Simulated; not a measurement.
## Run report: MgMn₂Se₄O₁₂, field-gradient calculation (part 1 of 3)

System: MgMn₂Se₄O₁₂ (19 atoms in the cell).
Method: DFT, PBE, plane-wave PAW, default files, scalar-relativistic, spin-polarised.

The structure derives from a Materials Project entry. It belongs to a series of runs on one base structure; here: antiparallel start moments. Figures and captions count atoms from 1; the log counts them from 0 in places.

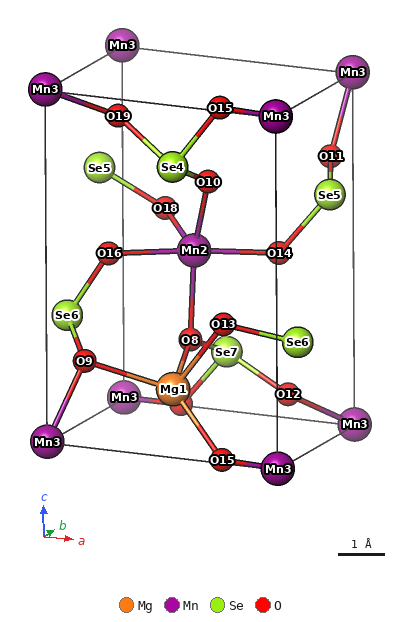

*The input geometry (ball-and-stick view of the cell of the calculation, seen slightly off an axis; atoms are numbered from 1 in the order of the input). An atom can appear more than once, as a periodic image.*

**Results in brief**

```csv
quantity,value
outcome,converged
space group (tolerance 0.01 Å),P1 (1)
electrons treated,176
free energy,−38399.7782 eV
Fermi energy,5.628 eV
net moment of the cell,0.00 μB
integrated absolute moment,8.23 μB
pressure,−1.67 GPa
field gradient V_zz (10²¹ V/m²),"Mg 1.87, Mn −3.91, Mn −4.60, Se −31.65, Se −31.03, Se −30.79, Se −32.67, O 11.95 (the first 8 of 19 sites)"
largest force (length of the vector),0.566 eV/Å
hardware,"2 threads of Intel Xeon @ 2.50GHz (Skylake/Cascade Lake), 189 GiB of memory available, shared host"
wall time,4.2 min (CPU time 8 min)
peak memory,1.3 GiB
```

**Notes**

The electronic state found may not be the lowest one. Warnings of the run: another magnetic order may lie lower.

**The input**
```yaml
crystal:
  lattice:
    - [5.4446244895, 0.0, 0.0]
    - [-0.7498980335, 6.8537562049, 0.0]
    - [-0.4473168263, -0.2293432583, 7.8755918872]
  atoms:
    - { symbol: Mg, position: [0.4554326, 0.2787153, 0.15242873] }
    - { symbol: Mn, position: [0.47079899, 0.51468758, 0.51783851], spin: 4.0 }
    - { symbol: Mn, position: [0.00181564, 0.99785131, 0.00388226], spin: -4.0 }
    - { symbol: Se, position: [0.49416574, 0.17181535, 0.79985911] }
    - { symbol: Se, position: [0.00611674, 0.68171322, 0.69660497] }
    - { symbol: Se, position: [0.977155, 0.33997313, 0.31803883] }
    - { symbol: Se, position: [0.51491215, 0.80036478, 0.19801388] }
    - { symbol: O, position: [0.44062055, 0.549264, 0.25827396] }
    - { symbol: O, position: [0.11762798, 0.14232762, 0.22393533] }
    - { symbol: O, position: [0.56960495, 0.40605679, 0.73459137] }
    - { symbol: O, position: [0.93335255, 0.9087662, 0.77128825] }
    - { symbol: O, position: [0.78718136, 0.77796057, 0.1007886] }
    - { symbol: O, position: [0.6915702, 0.22963582, 0.36058967] }
    - { symbol: O, position: [0.79030155, 0.66022952, 0.51700328] }
    - { symbol: O, position: [0.69615048, 0.18658722, 0.98172294] }
    - { symbol: O, position: [0.15795047, 0.33946889, 0.5073092] }
    - { symbol: O, position: [0.30877488, 0.81837638, 0.03112401] }
    - { symbol: O, position: [0.2687062, 0.74621238, 0.59385463] }
    - { symbol: O, position: [0.24276198, 0.21851393, 0.92035248] }
magnetization:
  spin_polarized: true
kpoints:
  mp_grid: { grid: [4, 3, 3] }
scf:
  occupations: { method: fermi_dirac, width: 0.02 }
hamiltonian:
  xc: pbe
  pseudopotentials: { kind: paw }
output:
  forces: true
  stress: true
  populations: true
  efg:
    quadrupole_moments_barn: { Mg: 0.1994, Mn: 0.33, O: -0.02558 }
    contact_densities: true
  write_density: true
  write_potential: true
  elf: true
  volumetric_format: npy
```

Command:
```bash
dft run input.yaml --threads 2 --pin off --max-ram 5120MiB --backend cpu --events-out ev --progress --plain --runs-dir out
```

**What the program printed**
```
Engine: dft, x86_64-unknown-linux-gnu
Pseudopotentials: kind: paw
Pseudopotential: Mg, paw, valence charge 10, recommended cutoff 420 eV (normal), Mg.paw
Pseudopotential: Mn, paw, valence charge 15, recommended cutoff 420 eV (normal), Mn.paw
Pseudopotential: Se, paw, valence charge 16, recommended cutoff 420 eV (normal), Se.paw
Pseudopotential: O, paw, valence charge 6, recommended cutoff 420 eV (normal), O.paw
Functional definition: PBE
  parameter kappa = 0.804
  parameter beta = 0.06672455060314922
  exchange = pbe_x(kappa = kappa, mu = beta*pi^2/3)
  correlation = pbe_c(beta = beta)
Crystal: 19 atoms, lattice volume = 293.887 Å³
Basis set: ecut = 420 eV, 5753 PW (Γ), exchange–correlation on 80×96×108 points (8 copies of the dense FFT grid, shifted against one another)
Bands: 111, of which v1, the nominal top of the filled ones, is band 88 counted from 1 (87 counted from 0)
Symmetry: 1 space group operations
Space group: P1 (ITA 1), of the structure as read, at distance tolerance 6.6e-5 Å
Magnetic group: BNS 1.1 (UNI 1), of the structure as read, at distance tolerance 6.6e-5 Å
k-points: 19 of 36 (time reversal used)
Non-local potential: Mg, projectors of the file, l = 0: 3, l = 1: 2, l = 2: 1
Non-local potential: Mn, projectors of the file, l = 0: 3, l = 1: 2, l = 2: 3, l = 3: 1
Non-local potential: Se, projectors of the file, l = 0: 2, l = 1: 2, l = 2: 3, l = 3: 1
Non-local potential: O, projectors of the file, l = 0: 2, l = 1: 2, l = 2: 1
PAW form: soft (Blöchl's): semilocal exchange-correlation on the pseudo side does not see the compensation charge
PAW one-centre angular grid: Mg, 110 points (default); XC on 64 Gauss nodes
PAW one-centre angular grid: Mn, 590 points (default); XC on 64 Gauss nodes
PAW one-centre angular grid: Se, 590 points (default); XC on 64 Gauss nodes
PAW one-centre angular grid: O, 110 points (default); XC on 64 Gauss nodes
Initial density: superposition of atomic densities (chi_scale 0.1, normalization cell, long waves kept (reshape's long-wave potential 0.32 eV rms))
Starting moments: Σ|m| = 8 μB on 2 of 19 sites
Starting magnetic order: compensated ferrimagnet; no operation exchanges its spin sublattices
Initial wavefunctions: pseudopotential atomic-orbital guess
Functional: x = pbe(κ = 0.804, μ = 0.2195149727645171), c = pbe(β = 0.06672455060314922)
SCF iter   1: F=—  HF=-38410.251722 eV  |F-HF|=—  |Δ(HF+E_count)|=         —  Δρ=7.73e-2 (↑7.22e-2 ↓7.73e-2)  dr2=8.87e1  dr2_m=5.63e-1  M=-0.245 μB ∫|m|=7.595 μB  β_m=0.30  ethr=3.10e-3  ⟨swp⟩=5.9  Hψ=14762  notcnv=0  defer=99
Mixer restart at iter 1: flushing history
preconditioner: auto → none  [metal: Δε(μ)=0.014 eV  Ē_g=12.358 eV  σ=0.020 eV  W_gap=0.18  n_scr=78 (ndim 8)  ℏωp=22.9 eV  f_vac=0.177  D(μ)=7.47/eV (n_scr^D=46)  sad-step TF]
SCF iter   2: F=—  HF=-38405.394613 eV  |F-HF|=—  |Δ(HF+E_count)|=    4.86e0  Δρ=3.50e-2 (↑3.50e-2 ↓3.48e-2)  dr2=2.39e1  dr2_m=2.95e-1  M=-0.000 μB ∫|m|=8.081 μB  β_m=0.39  ethr=3.10e-3  ⟨swp⟩=3.3  Hψ=8738  notcnv=0  defer=617
preconditioner: auto → Resta (q_TF=auto, 2.505 Å⁻¹)  ε∞=4.4  [insulator: Δε(μ)=0.388 eV  Ē_g=12.389 eV  σ=0.020 eV  W_gap=1.00  n_scr=78 (ndim 8)  ℏωp=22.9 eV  f_vac=0.175  D(μ)=0.00/eV (n_scr^D=0)  ε∞_Penn≈4.4]
spin=Collinear: Resta preconditioning applied to the charge; magnetization (m = ρ↑ − ρ↓) channel mixes plain (no charge-response kernel on spin).
SCF iter   3: F=—  HF=-38400.845942 eV  |F-HF|=—  |Δ(HF+E_count)|=    4.55e0  Δρ=1.71e-2 (↑1.68e-2 ↓1.71e-2)  dr2=5.32e0  dr2_m=7.63e-2  M=-0.000 μB ∫|m|=8.122 μB  β_m=0.50  ethr=3.10e-3  ⟨swp⟩=3.0  Hψ=6896  notcnv=0  defer=646
SCF iter   4: F=—  HF=-38399.490155 eV  |F-HF|=—  |Δ(HF+E_count)|=    1.36e0  Δρ=8.71e-3 (↑8.63e-3 ↓8.71e-3)  dr2=7.02e-1  dr2_m=1.71e-2  M=0.000 μB ∫|m|=8.183 μB  β_m=0.53  ethr=3.02e-3  ⟨swp⟩=3.0  Hψ=5814  notcnv=0  defer=641
SCF iter   5: F=—  HF=-38399.655637 eV  |F-HF|=—  |Δ(HF+E_count)|=   1.65e-1  Δρ=5.75e-3 (↑5.42e-3 ↓5.75e-3)  dr2=3.18e-1  dr2_m=8.77e-3  M=0.000 μB ∫|m|=8.187 μB  β_m=0.69  ethr=3.99e-4  ⟨swp⟩=3.4  Hψ=6543  notcnv=0  defer=607
SCF iter   6: F=—  HF=-38399.788932 eV  |F-HF|=—  |Δ(HF+E_count)|=   1.33e-1  Δρ=3.48e-3 (↑3.34e-3 ↓3.48e-3)  dr2=1.11e-1  dr2_m=6.77e-3  M=0.000 μB ∫|m|=8.203 μB  β_m=0.66  ethr=1.81e-4  ⟨swp⟩=3.0  Hψ=6924  notcnv=0  defer=607
SCF iter   7: F=—  HF=-38399.776016 eV  |F-HF|=—  |Δ(HF+E_count)|=   1.29e-2  Δρ=1.20e-3 (↑1.20e-3 ↓1.17e-3)  dr2=7.23e-3  dr2_m=2.18e-3  M=0.000 μB ∫|m|=8.207 μB  β_m=0.82  ethr=6.29e-5  ⟨swp⟩=2.4  Hψ=5995  notcnv=0  defer=634
SCF iter   8: F=—  HF=-38399.778806 eV  |F-HF|=—  |Δ(HF+E_count)|=   2.79e-3  Δρ=7.09e-4 (↑6.93e-4 ↓7.09e-4)  dr2=5.26e-3  dr2_m=2.38e-5  M=0.000 μB ∫|m|=8.208 μB  β_m=0.68  ethr=4.11e-6  ⟨swp⟩=2.0  Hψ=7042  notcnv=0  defer=634
SCF iter   9: F=—  HF=-38399.778003 eV  |F-HF|=—  |Δ(HF+E_count)|=   8.02e-4  Δρ=2.45e-4 (↑2.45e-4 ↓2.38e-4)  dr2=6.51e-4  dr2_m=2.38e-5  M=0.000 μB ∫|m|=8.208 μB  β_m=0.71  ethr=2.99e-6  ⟨swp⟩=2.0  Hψ=5779  notcnv=0  defer=634
SCF iter  10: F=—  HF=-38399.778043 eV  |F-HF|=—  |Δ(HF+E_count)|=   3.98e-5  Δρ=9.95e-5 (↑8.92e-5 ↓9.95e-5)  dr2=1.30e-4  dr2_m=2.74e-6  M=0.000 μB ∫|m|=8.207 μB  β_m=0.76  ethr=3.70e-7  ⟨swp⟩=2.0  Hψ=6718  notcnv=0  defer=634
SCF iter  11: F=—  HF=-38399.778122 eV  |F-HF|=—  |Δ(HF+E_count)|=   7.85e-5  Δρ=7.29e-5 (↑7.22e-5 ↓7.29e-5)  dr2=6.70e-5  dr2_m=3.61e-7  M=0.000 μB ∫|m|=8.208 μB  β_m=0.67  ethr=7.36e-8  ⟨swp⟩=2.0  Hψ=7525  notcnv=0  defer=634
SCF iter  12: F=—  HF=-38399.778180 eV  |F-HF|=—  |Δ(HF+E_count)|=   5.81e-5  Δρ=2.64e-5 (↑2.57e-5 ↓2.64e-5)  dr2=9.07e-6  dr2_m=5.98e-8  M=0.000 μB ∫|m|=8.208 μB  β_m=0.61  ethr=3.81e-8  ⟨swp⟩=2.0  Hψ=5898  notcnv=0  defer=634
SCF iter  13: F=—  HF=-38399.778182 eV  |F-HF|=—  |Δ(HF+E_count)|=   2.59e-6  Δρ=9.19e-6 (↑9.09e-6 ↓9.19e-6)  dr2=1.16e-6  dr2_m=7.38e-9  M=0.000 μB ∫|m|=8.208 μB  β_m=0.79  ethr=5.16e-9  ⟨swp⟩=2.0  Hψ=5900  notcnv=0  defer=634
SCF iter  14: F=—  HF=-38399.778184 eV  |F-HF|=—  |Δ(HF+E_count)|=   1.21e-6  Δρ=6.66e-6 (↑6.24e-6 ↓6.66e-6)  dr2=5.09e-7  dr2_m=3.58e-9  M=0.000 μB ∫|m|=8.208 μB  β_m=0.81  ethr=6.61e-10  ⟨swp⟩=2.0  Hψ=6264  notcnv=0  defer=634
SCF iter  15: F=—  HF=-38399.778184 eV  |F-HF|=—  |Δ(HF+E_count)|=   1.85e-7  Δρ=3.82e-6 (↑3.62e-6 ↓3.82e-6)  dr2=1.58e-7  dr2_m=6.98e-10  M=0.000 μB ∫|m|=8.208 μB  β_m=0.70  ethr=2.89e-10  ⟨swp⟩=2.0  Hψ=5922  notcnv=0  defer=634
SCF iter  16: F=-38399.778184 eV  HF=-38399.778184 eV  |F-HF|=5.14e-9  |Δ(HF+E_count)|=   4.31e-9  Δρ=1.17e-6 (↑1.11e-6 ↓1.17e-6)  dr2=1.53e-8  dr2_m=7.31e-11  M=0.000 μB ∫|m|=8.208 μB  ethr=5.68e-11  ⟨swp⟩=14.7  Hψ=31441  notcnv=0
SCF 1 converged in 16 iterations: F = -38399.778184 eV  dr2 = 1.53e-8
  greatest PAW one-centre occupation: 1.002 electrons in one spin orbital (limit 2), on the Mn atom at site 2 (counted from 0), in its partial waves of l = 1
```

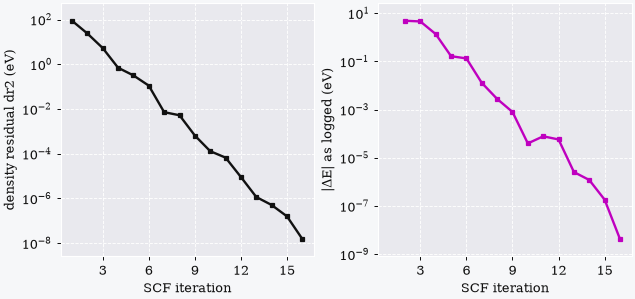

*Convergence of the self-consistent field: density residual dr2 and size of the energy change against the SCF iteration.*

The residual falls at every step.

```
WARN: an SCF from ferromagnetic starting moments (0.00, -4.00, -4.00, 0.00, 0.00, 0.00, 0.00, 0.00, 0.00, 0.00, 0.00, 0.00, 0.00, 0.00, 0.00, 0.00, 0.00, 0.00, 0.00 Bohr magnetons, atom by atom) was not made, by what the run has read of turns of its moments that order reads lower: the deck asks for what bars it, or types moments that do (magnetization.spin_polarized, in the input reference, names some of the keys), or the run goes by scf.lower_state_search: light, the default, which as a rule tries one only behind a close that has lost an order of both signs, or on which an open d or half-filled 4f shell of a PAW file has lost a moment that was set nearer to Hund's than to what is left; or, under a Hubbard U, one that names an f shell that the input leaves bare beside given moments, or a larger moment for a shell of low spin that is given one. standard, with a start from the atoms, tries one behind each close (in a relaxation, ahead of its steps or at their end). To set out from that order, type those moments (crystal.atoms[].spin; where shells were raised to Hund's moment, beside crystal.symmetry.detect: false) under scf.lower_state_search: light. The bands of the close that named these starting moments, or of the one ahead of a search that led to it (under cold or Methfessel-Paxton smearing those of the Gaussian ahead of it) read a cost of -6.63 meV for the turn to them, carried on from a small turn (-6.63 by the pairs of d shells alone)
SCF converged after 16 iterations
Magnetization: 0.0000 μB (88.0000 up, 88.0000 down)
Absolute magnetization: 8.2274 μB (∫|ρ↑−ρ↓|, with the PAW one-centre terms)
Spin contamination: 4.0632 ħ² per cell (⟨S²⟩ above its minimum at these occupations)
Per-site moments (μB) at R_I (Å): [(-0.0011457927105434566, 0.8406561376941019), (3.1465877415521386, 0.7886164536298369), (-3.2028497704231693, 0.7941897879675839), (-0.00017366068490478514, 0.7096636317689317), (0.003288275305950657, 0.7035291482065437), (0.0007253727942328597, 0.7052050769398786), (-0.00646657684707364, 0.700013875189567), (0.003621807489729111, 0.7486498299219801), (0.008134622451935355, 0.7423291695324868), (0.021164540449772007, 0.7096636317689317), (0.007883001517327192, 0.7232765705697071), (-0.01931080849850135, 0.7124965686664027), (0.011925530270588519, 0.7052050769398786), (0.010510371964136475, 0.7350506279019086), (-0.04478027624528931, 0.7227165513259363), (0.008159375343972288, 0.7185405218815719), (-0.043842411019528585, 0.700013875189567), (0.054399919490195764, 0.7035291482065437), (0.008519832470282294, 0.727565171095579)]
Free energy (F): -38399.778184 eV
Harris-Foulkes:  -38399.778184 eV  (|F-HF|=5.14e-9)
Internal energy: -38399.778184 eV  (E = F + TS)
E sigma→0 (E₀):  -38399.778184 eV
Entropy (-TS):   -0.000000 eV (-0.000 meV/atom)
Fermi energy:    5.627964 eV
--- Per-component energies (eV) ---
  E_band       = -3233.658291
  E_kinetic    = 3224.586308
  E_local      = -25219.514164  (includes V_loc(G=0)·N_el)
  E_nonlocal   = -1190.685793
  E_hartree    = 10996.857111
  E_xc         = -1543.955055
  E_vxc        = -1831.514139  (∫ρ·V_xc dr)
  E_paw        = -12453.312561  (= ΣΔE_a)
  E_vpaw       = -210.270277  (= ΣTr[D̂ρ^β])
  E_aug_tail   = 0.026300  (compensation charges beyond the density's cutoff)
  E_ewald      = -12213.780329
  E_smearing   = -0.000000  (= −TS)
  E_closure    = -0.000000  (closes the sum)
  Σ components = -38399.778184   (vs F -38399.778184, Δ=0.00e0)
```
